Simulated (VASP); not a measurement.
# AlRu5: convergence with the plane-wave cutoff and number of MPI ranks, part 3 of 4

How sensitive are energy, pressure and forces of AlRu5 to the plane-wave cutoff and number of MPI ranks? The atoms are off their equilibrium sites, so that forces can be compared too. The series runs use PBE, on a cell relaxed with PBE. The cell is invented: it takes the structure of COD entry 1523670, GdRh5 (space group 191 there), with all of its atoms replaced by other elements, volume scaled by an estimate. It may not be a known or stable phase.

VASP 6.6.1; PBE; plane waves and PAW (Ru_pv, Al); invented cell.

Still holding for the runs below: This run has no spin polarisation. Its electron count is odd, so without a moment it is a metal by construction. The k-mesh is coarse for a metal.

So far. Step 4 (Plane-wave cutoff: ENCUT = 140): The series starts at -1.6469 eV an atom and -711.01 GPa, after 17 cycles in 7.8 s. Step 5 (Plane-wave cutoff: ENCUT = 180): Against the run before the energy moves by -5461.35 meV an atom and the pressure by +554.01 GPa, after 16 cycles in 10 s.

## (6) Plane-wave cutoff: ENCUT = 220

Input file INCAR:

```
SYSTEM = AlRu5
PREC = Accurate
ENCUT = 220
EDIFF = 1E-06
NELM = 100
ISMEAR = -1
SIGMA = 0.05
LREAL = .FALSE.
ALGO = Normal
GGA = PE
NBANDS = 45
LORBIT = 11
LWAVE = .FALSE.
LCHARG = .FALSE.
KPAR = 8
ISIF = 2
```

Input file POSCAR:

```
AlRu5
1.0
    4.8613576920      0.0000000000      0.0000000000
   -2.4306788460      4.2100593361      0.0000000000
    0.0000000000      0.0000000000      4.6201544114
Ru Al
5 1
Direct
    0.5107000000      0.0094370000      0.5007040000
    0.4937140000      0.4943010000      0.5033640000
    0.0068040000      0.4892570000      0.5023680000
    0.3230630000      0.6648340000     -0.0032180000
    0.6726080000      0.3288610000      0.0059230000
    0.0059290000      0.0018750000     -0.0023650000
```

Input file KPOINTS:

```
Automatic mesh
0
Gamma
5 5 5
0 0 0
```

The projector-augmented-wave data sets are Ru_pv and Al (PBE family, release 64).

Launch:

```console
$ mpirun -np 8 vasp_std
```

Log:

```text
[... set-up lines as in an earlier step ...]
 entering main loop
       N       E                     dE             d eps       ncg     rms          rms(c)
DAV:   1     0.483540915850E+03    0.48354E+03   -0.28950E+04  7070   0.914E+02
DAV:   2    -0.273869072385E+02   -0.51093E+03   -0.49010E+03  6239   0.355E+02
DAV:   3    -0.484684411899E+02   -0.21082E+02   -0.20185E+02  6838   0.648E+01
DAV:   4    -0.489498191319E+02   -0.48138E+00   -0.47853E+00  6480   0.778E+00
[...]
DAV:  14    -0.462099914653E+02    0.78320E-04   -0.47127E-04  6415   0.175E-01    0.358E-02
DAV:  15    -0.462099944858E+02   -0.30205E-05   -0.24402E-05  6352   0.371E-02    0.798E-03
DAV:  16    -0.462099935074E+02    0.97836E-06   -0.99240E-07  3243   0.615E-03
   1 F= -.46209994E+02 E0= -.46170972E+02  d E =-.780424E-01
```

Wall time 12 s (8 MPI ranks of AMD EPYC 7R43, shared host); peak memory 1.2 GiB; 93 s of CPU time.

From OUTCAR (step 6):

```text
  Total      -13.8437460    -13.9587467    -16.6248991      0.4172566     -0.0021422      0.0506763
  in kB     -234.5643040   -236.5128414   -281.6873326      7.0698716     -0.0362972      0.8586446
  external PRESSURE =    -250.9214927 kB  Pullay stress =       0.0000000 kB

 POSITION                                       TOTAL-FORCE (eV/Angst)
 -----------------------------------------------------------------------------------
      2.45976      0.03973      2.31333        -0.014952     -0.540874      0.040478
      1.19863      2.08104      2.32562         0.091973      0.058565     -0.026642
     -1.15615      2.05980      2.32102        -0.114396     -0.016137     -0.046459
     -0.04547      2.79899      4.60529         0.314177      0.296487      0.310997
      2.47043      1.38452      0.02737        -0.169265      0.314174     -0.250189
      0.02427      0.00789      4.60923        -0.107537     -0.112216     -0.028185
 -----------------------------------------------------------------------------------
    total drift:                               -0.000163      0.000157     -0.002184

  FREE ENERGIE OF THE ION-ELECTRON SYSTEM (eV)
  ---------------------------------------------------
  free  energy   TOTEN  =       -46.2099935074 eV

  energy  without entropy=      -46.1319511390  energy(sigma->0) =      -46.17097232

[... 1 part as in an earlier step ...]

[... 2 further parts left out ...]
[key lines of the parts left out:]
E-fermi :  10.0869
```

Against the run before the energy moves by -586.88 meV an atom and the pressure by +131.91 GPa, after 16 cycles in 12 s.

## (7) Plane-wave cutoff: ENCUT = 240

Edit INCAR of step 6 so:

```diff
@@ -2,3 +2,3 @@
 PREC = Accurate
-ENCUT = 220
+ENCUT = 240
 EDIFF = 1E-06
```

POSCAR is that of step 6.

KPOINTS is that of step 6.

Launch:

```console
$ mpirun -np 8 vasp_std
```

Log:

```text
[... set-up lines as in an earlier step ...]
 entering main loop
       N       E                     dE             d eps       ncg     rms          rms(c)
DAV:   1     0.527757112967E+03    0.52776E+03   -0.30078E+04  6926   0.974E+02
DAV:   2    -0.256655320338E+02   -0.55342E+03   -0.53187E+03  6178   0.375E+02
DAV:   3    -0.486997546613E+02   -0.23034E+02   -0.22061E+02  7019   0.699E+01
DAV:   4    -0.492282211613E+02   -0.52847E+00   -0.52514E+00  6449   0.828E+00
[...]
DAV:  14    -0.466650886614E+02    0.74241E-04   -0.43466E-04  6419   0.172E-01    0.365E-02
DAV:  15    -0.466650906476E+02   -0.19863E-05   -0.24700E-05  6446   0.374E-02    0.801E-03
DAV:  16    -0.466650897609E+02    0.88671E-06   -0.10759E-06  3245   0.674E-03
   1 F= -.46665090E+02 E0= -.46626116E+02  d E =-.779472E-01
```

Elapsed: 16 s, on 8 MPI ranks; peak memory 1.4 GiB; 2 min of CPU time.

OUTCAR, selected parts (step 7):

```text
  Total       -3.1326836     -3.2261262     -5.5233981      0.4248706     -0.0012577      0.0466450
  in kB      -53.0792566    -54.6625196    -93.5868104      7.1988809     -0.0213105      0.7903391
  external PRESSURE =     -67.1095289 kB  Pullay stress =       0.0000000 kB

 POSITION                                       TOTAL-FORCE (eV/Angst)
 -----------------------------------------------------------------------------------
      2.45976      0.03973      2.31333        -0.016729     -0.554131      0.041683
      1.19863      2.08104      2.32562         0.098587      0.061566     -0.029242
     -1.15615      2.05980      2.32102        -0.123111     -0.011787     -0.048771
     -0.04547      2.79899      4.60529         0.321726      0.301607      0.324691
      2.47043      1.38452      0.02737        -0.173947      0.316916     -0.261698
      0.02427      0.00789      4.60923        -0.106526     -0.114171     -0.026663
 -----------------------------------------------------------------------------------
    total drift:                               -0.000076     -0.000140     -0.002072

  FREE ENERGIE OF THE ION-ELECTRON SYSTEM (eV)
  ---------------------------------------------------
  free  energy   TOTEN  =       -46.6650897609 eV

  energy  without entropy=      -46.5871425966  energy(sigma->0) =      -46.62611618

[... 1 part as in an earlier step ...]

[... 2 further parts left out ...]
[key lines of the parts left out:]
E-fermi :  10.1060
```

Against the run before the energy moves by -75.86 meV an atom and the pressure by +18.38 GPa, after 16 cycles in 16 s.

## (8) Plane-wave cutoff: ENCUT = 280

Edit INCAR of step 7 so:

```diff
@@ -2,3 +2,3 @@
 PREC = Accurate
-ENCUT = 240
+ENCUT = 280
 EDIFF = 1E-06
```

POSCAR is that of step 7.

KPOINTS is that of step 7.

Launch:

```console
$ mpirun -np 8 vasp_std
```

Log:

```text
[... set-up lines as in an earlier step ...]
 entering main loop
       N       E                     dE             d eps       ncg     rms          rms(c)
DAV:   1     0.595954858569E+03    0.59595E+03   -0.32273E+04  6750   0.108E+03
DAV:   2    -0.226037224093E+02   -0.61856E+03   -0.59612E+03  6095   0.405E+02
DAV:   3    -0.486730856438E+02   -0.26069E+02   -0.24859E+02  7002   0.766E+01
DAV:   4    -0.493248995053E+02   -0.65181E+00   -0.64497E+00  6510   0.948E+00
[...]
DAV:  14    -0.468175848701E+02    0.75022E-04   -0.43108E-04  6372   0.174E-01    0.375E-02
DAV:  15    -0.468175865626E+02   -0.16925E-05   -0.26589E-05  6425   0.389E-02    0.875E-03
DAV:  16    -0.468175857678E+02    0.79482E-06   -0.13869E-06  3295   0.813E-03
   1 F= -.46817586E+02 E0= -.46778655E+02  d E =-.778613E-01
```

It took 18 s on 8 MPI ranks; peak memory 1.5 GiB; 2.4 min of CPU time.

From OUTCAR (step 8):

```text
  Total        1.6864293      1.6016236     -0.5372855      0.4216159     -0.0016725      0.0460753
  in kB       28.5743555     27.1374333     -9.1036054      7.1437334     -0.0283376      0.7806863
  external PRESSURE =      15.5360611 kB  Pullay stress =       0.0000000 kB

 POSITION                                       TOTAL-FORCE (eV/Angst)
 -----------------------------------------------------------------------------------
      2.45976      0.03973      2.31333        -0.017084     -0.555926      0.042067
      1.19863      2.08104      2.32562         0.099424      0.061891     -0.029322
     -1.15615      2.05980      2.32102        -0.124514     -0.010530     -0.049055
     -0.04547      2.79899      4.60529         0.321062      0.301905      0.324948
      2.47043      1.38452      0.02737        -0.173000      0.316545     -0.262162
      0.02427      0.00789      4.60923        -0.105889     -0.113885     -0.026476
 -----------------------------------------------------------------------------------
    total drift:                               -0.000076     -0.000222     -0.001873

  FREE ENERGIE OF THE ION-ELECTRON SYSTEM (eV)
  ---------------------------------------------------
  free  energy   TOTEN  =       -46.8175857678 eV

  energy  without entropy=      -46.7397244249  energy(sigma->0) =      -46.77865510

[... 1 part as in an earlier step ...]

[... 2 further parts left out ...]
[key lines of the parts left out:]
E-fermi :  10.1132
```

Against the run before the energy moves by -25.42 meV an atom and the pressure by +8.26 GPa, after 16 cycles in 18 s.

## (9) Plane-wave cutoff: ENCUT = 310

Edit INCAR of step 8 so:

```diff
@@ -2,3 +2,3 @@
 PREC = Accurate
-ENCUT = 280
+ENCUT = 310
 EDIFF = 1E-06
```

POSCAR is that of step 8.

KPOINTS is that of step 8.

Launch:

```console
$ mpirun -np 8 vasp_std
```

Log:

```text
[... set-up lines as in an earlier step ...]
 entering main loop
       N       E                     dE             d eps       ncg     rms          rms(c)
DAV:   1     0.635972244568E+03    0.63597E+03   -0.33726E+04  6622   0.116E+03
DAV:   2    -0.217168360323E+02   -0.65769E+03   -0.63481E+03  6166   0.421E+02
DAV:   3    -0.486900402247E+02   -0.26973E+02   -0.25712E+02  7008   0.798E+01
DAV:   4    -0.493340929556E+02   -0.64405E+00   -0.63865E+00  6515   0.986E+00
[...]
DAV:  14    -0.468069664164E+02    0.75238E-04   -0.43650E-04  6354   0.176E-01    0.376E-02
DAV:  15    -0.468069685070E+02   -0.20906E-05   -0.27730E-05  6434   0.401E-02    0.893E-03
DAV:  16    -0.468069677501E+02    0.75689E-06   -0.14833E-06  3339   0.851E-03
   1 F= -.46806968E+02 E0= -.46768030E+02  d E =-.778753E-01
```

Run time: 19 s. Hardware: 8 MPI ranks; peak memory 1.6 GiB.

From OUTCAR (step 9):

```text
  Total        1.4002983      1.3176760     -0.7878056      0.4223905     -0.0017905      0.0456610
  in kB       23.7262372     22.3263090    -13.3483437      7.1568592     -0.0303382      0.7736663
  external PRESSURE =      10.9014008 kB  Pullay stress =       0.0000000 kB

 POSITION                                       TOTAL-FORCE (eV/Angst)
 -----------------------------------------------------------------------------------
      2.45976      0.03973      2.31333        -0.016541     -0.552241      0.041801
      1.19863      2.08104      2.32562         0.097283      0.061170     -0.029241
     -1.15615      2.05980      2.32102        -0.122432     -0.011852     -0.048894
     -0.04547      2.79899      4.60529         0.319519      0.301128      0.323791
      2.47043      1.38452      0.02737        -0.172361      0.315907     -0.261347
      0.02427      0.00789      4.60923        -0.105468     -0.114113     -0.026110
 -----------------------------------------------------------------------------------
    total drift:                               -0.000067     -0.000235     -0.001872

  FREE ENERGIE OF THE ION-ELECTRON SYSTEM (eV)
  ---------------------------------------------------
  free  energy   TOTEN  =       -46.8069677501 eV

  energy  without entropy=      -46.7290924655  energy(sigma->0) =      -46.76803011

[... 1 part as in an earlier step ...]

[... 2 further parts left out ...]
[key lines of the parts left out:]
E-fermi :  10.1100
```

Against the run before the energy moves by +1.77 meV an atom and the pressure by -0.46 GPa, after 16 cycles in 19 s.

## (10) Plane-wave cutoff: ENCUT = 380

Edit INCAR of step 9 so:

```diff
@@ -2,3 +2,3 @@
 PREC = Accurate
-ENCUT = 310
+ENCUT = 380
 EDIFF = 1E-06
```

POSCAR is that of step 9.

KPOINTS is that of step 9.

Launch:

```console
$ mpirun -np 8 vasp_std
```

Log:

```text
[... set-up lines as in an earlier step ...]
 entering main loop
       N       E                     dE             d eps       ncg     rms          rms(c)
DAV:   1     0.728152236369E+03    0.72815E+03   -0.37091E+04  6230   0.134E+03
DAV:   2    -0.194419343248E+02   -0.74759E+03   -0.72472E+03  6006   0.462E+02
DAV:   3    -0.486180789686E+02   -0.29176E+02   -0.27806E+02  7014   0.864E+01
DAV:   4    -0.493323387606E+02   -0.71426E+00   -0.70898E+00  6507   0.110E+01
[...]
DAV:  14    -0.467743539563E+02    0.72340E-04   -0.42979E-04  6370   0.177E-01    0.381E-02
DAV:  15    -0.467743558393E+02   -0.18830E-05   -0.29019E-05  6427   0.419E-02    0.917E-03
DAV:  16    -0.467743550708E+02    0.76845E-06   -0.16255E-06  3342   0.902E-03
   1 F= -.46774355E+02 E0= -.46735396E+02  d E =-.779172E-01
```

It took 26 s on 8 MPI ranks; peak memory 1.9 GiB.

From OUTCAR (step 10):

```text
  Total        1.2553983      1.1748078     -0.8907129      0.4252979     -0.0017919      0.0453503
  in kB       21.2710951     19.9055935    -15.0919745      7.2061214     -0.0303606      0.7684019
  external PRESSURE =       8.6949047 kB  Pullay stress =       0.0000000 kB

 POSITION                                       TOTAL-FORCE (eV/Angst)
 -----------------------------------------------------------------------------------
      2.45976      0.03973      2.31333        -0.014934     -0.544270      0.041670
      1.19863      2.08104      2.32562         0.090650      0.057831     -0.029690
     -1.15615      2.05980      2.32102        -0.117412     -0.018496     -0.048685
     -0.04547      2.79899      4.60529         0.321745      0.300946      0.325187
      2.47043      1.38452      0.02737        -0.175392      0.316674     -0.261811
      0.02427      0.00789      4.60923        -0.104657     -0.112684     -0.026672
 -----------------------------------------------------------------------------------
    total drift:                                0.000052     -0.000761     -0.000920

  FREE ENERGIE OF THE ION-ELECTRON SYSTEM (eV)
  ---------------------------------------------------
  free  energy   TOTEN  =       -46.7743550708 eV

  energy  without entropy=      -46.6964378457  energy(sigma->0) =      -46.73539646

[... 1 part as in an earlier step ...]

[... 2 further parts left out ...]
[key lines of the parts left out:]
E-fermi :  10.1036
```

Against the run before the energy moves by +5.44 meV an atom and the pressure by -0.22 GPa, after 16 cycles in 26 s.

## (11) Plane-wave cutoff: ENCUT = 480

Edit INCAR of step 10 so:

```diff
@@ -2,3 +2,3 @@
 PREC = Accurate
-ENCUT = 380
+ENCUT = 480
 EDIFF = 1E-06
```

POSCAR is that of step 10.

KPOINTS is that of step 10.

Launch:

```console
$ mpirun -np 8 vasp_std
```

Log:

```text
[... set-up lines as in an earlier step ...]
 entering main loop
       N       E                     dE             d eps       ncg     rms          rms(c)
DAV:   1     0.832693345513E+03    0.83269E+03   -0.41537E+04  5998   0.159E+03
DAV:   2    -0.183196505857E+02   -0.85101E+03   -0.82750E+03  5990   0.510E+02
DAV:   3    -0.486455639246E+02   -0.30326E+02   -0.28917E+02  6830   0.943E+01
DAV:   4    -0.493476067416E+02   -0.70204E+00   -0.69538E+00  6535   0.119E+01
[...]
DAV:  14    -0.467838414299E+02    0.74334E-04   -0.44345E-04  6458   0.181E-01    0.381E-02
DAV:  15    -0.467838431464E+02   -0.17166E-05   -0.29657E-05  6440   0.432E-02    0.914E-03
DAV:  16    -0.467838424732E+02    0.67322E-06   -0.16941E-06  3387   0.947E-03
   1 F= -.46783842E+02 E0= -.46744878E+02  d E =-.779284E-01
```

It took 42 s on 8 MPI ranks; peak memory 2.4 GiB; 5.4 min of CPU time.

OUTCAR, selected parts (step 11):

```text
  Total        1.8342700      1.7548466     -0.2931240      0.4281510     -0.0018148      0.0451951
  in kB       31.0793240     29.7335976     -4.9666053      7.2544625     -0.0307500      0.7657730
  external PRESSURE =      18.6154388 kB  Pullay stress =       0.0000000 kB

 POSITION                                       TOTAL-FORCE (eV/Angst)
 -----------------------------------------------------------------------------------
      2.45976      0.03973      2.31333        -0.014887     -0.544178      0.041749
      1.19863      2.08104      2.32562         0.090564      0.057879     -0.029508
     -1.15615      2.05980      2.32102        -0.117565     -0.018870     -0.048639
     -0.04547      2.79899      4.60529         0.322263      0.301394      0.325212
      2.47043      1.38452      0.02737        -0.175567      0.316594     -0.262021
      0.02427      0.00789      4.60923        -0.104808     -0.112819     -0.026792
 -----------------------------------------------------------------------------------
    total drift:                                0.000194     -0.000543     -0.000224

  FREE ENERGIE OF THE ION-ELECTRON SYSTEM (eV)
  ---------------------------------------------------
  free  energy   TOTEN  =       -46.7838424732 eV

  energy  without entropy=      -46.7059141039  energy(sigma->0) =      -46.74487829

[... 1 part as in an earlier step ...]

[... 2 further parts left out ...]
[key lines of the parts left out:]
E-fermi :  10.1020
```

Against the run before the energy moves by -1.58 meV an atom and the pressure by +0.99 GPa, after 16 cycles in 42 s.

## (12) The plane-wave cutoff series as a table

This step: convergence of PBE results with the cutoff; plane waves and PAW; invented cell (VASP 6.6.1).

No new run; the numbers come from the runs before.

Differences are taken from the run with ENCUT = 480. Results of the series, by row:

```csv
setting,status,energy less the reference (meV/atom),pressure (GPa),largest force difference (meV/Å),SCF cycles,wall time (s)
ENCUT = 140,converged,6144,-711,703.1,17,7.8
ENCUT = 180,converged,682.5,-157,113.8,16,10.4
ENCUT = 220,converged,95.65,-25.09,14.21,16,12.4
ENCUT = 240,converged,19.79,-6.711,9.953,16,15.6
ENCUT = 280,converged,-5.629,1.554,11.75,16,18.4
ENCUT = 310,converged,-3.859,1.09,8.063,16,18.8
ENCUT = 380,converged,1.58,0.8695,0.518,16,26
ENCUT = 480,converged,0,1.862,0,16,42
```

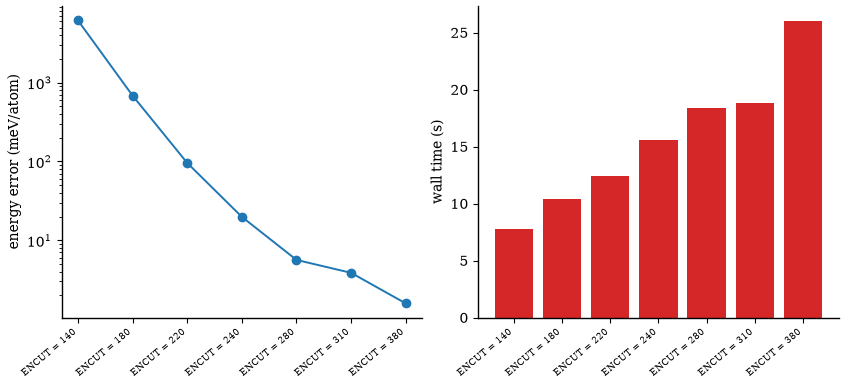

The energy error in size, against the reference run (errors under 0.01 are drawn at 0.01), and the wall time by setting.

(Continued in part 4 of 4.)

[Lines on the potential files, build, host, timing and source positions are cut from VASP's logs without a mark.]

[Logs are printed without paths, hosts, clocks, repeated set-up lines and the standing remarks that a program may print on its own settings, such as how far it seeks lower states.]

[Hosts, paths, dates, database ids (printed as entryN), source tags and the programs' standing remarks are cut or masked in the printed files.]

[A measured line is paired with the nearest computed mode of its activity, which favours agreement.]

[In band tables of VASP the shares of atoms and orbitals are scaled to a sum of 1 inside the atoms' spheres.]
